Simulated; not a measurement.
# Magnetic order in a calculation of GdRh₂Ge₂

GdRh₂Ge₂, tetragonal, space group I4/mmm (No. 139). Collinear spins, PBE+U. Red arrows stand for moments up, blue ones for moments down; the arrows' direction in space is only a way to draw them. Other atoms are drawn small. Thin lines mark a cell that repeats in the calculation.

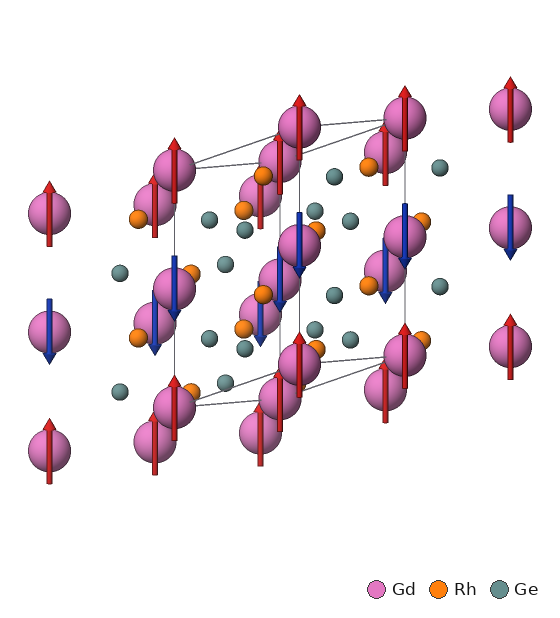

The Gd atoms carry 7.11 μB each, as the program attributes them to the atoms. Counted once each, as many moments point up as down, so the order is antiferromagnetic; the picture shows some atoms more than once. Seen from any one Gd atom, of the 4 Gd at 4.12 Å, 2 are parallel and 2 antiparallel; all four Gd at 5.83 Å are antiparallel; of the 8 Gd at 5.95 Å, 4 are parallel and 4 antiparallel. One run doesn't tell whether another order has a lower energy.

The run (SCF, PBE+U, spin-polarised, GdGe2Rh2, 10 atoms, k-mesh 12×6×12, cutoff 420 eV) took 3.7 min on 4 threads of Arm Neoverse V1, shared host.
